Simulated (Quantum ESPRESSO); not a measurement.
# Electron bands of KF

Carobbiite (KF) (space group Fm3̄m, No. 225); a = 5.344 Å. The plot shows bands computed with PBE in Quantum ESPRESSO (a plane-wave cutoff of 980 eV). Dots are the computed points. Zero is the top of the valence band.

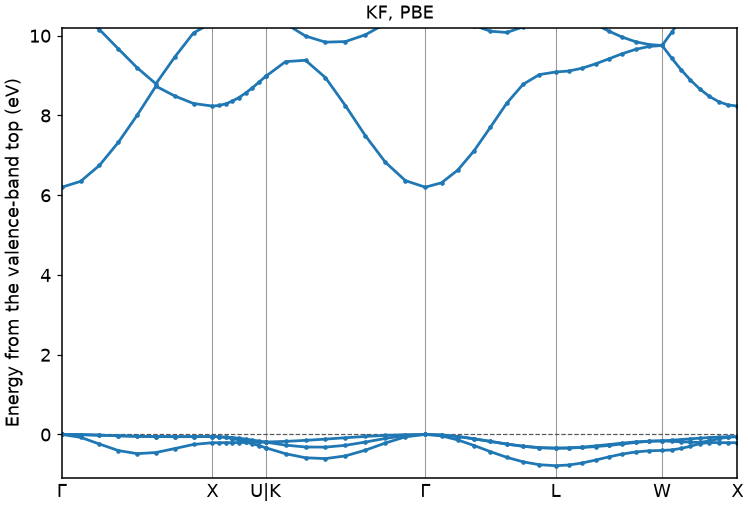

## Read from the plot

1. Where on the path is the highest filled state?
2. Where is the bottom of the conduction band?
3. Is the gap on this path direct, and how large is it?

## Answers

1. At Γ.
2. At Γ.
3. Direct, 6.20 eV.

PBE as a rule gives too small a gap, so the measured one is probably larger.

Measured cost of this study's runs, whether or not they are used above (Quantum ESPRESSO's pw.x, PBE, KF, 2 atoms, cutoff 72 Ry), all on 4 MPI ranks of Arm Neoverse V2, shared host:

| run | k-mesh | wall time |
| --- | --- | --- |
| SCF | 6×6×6 | 2.9 s |
| bands at fixed density | – | 3.1 s |

Each time is that of one step. Some steps read the files of earlier runs, which need not all be listed here.

[This study's Quantum ESPRESSO runs used version 7.5.]
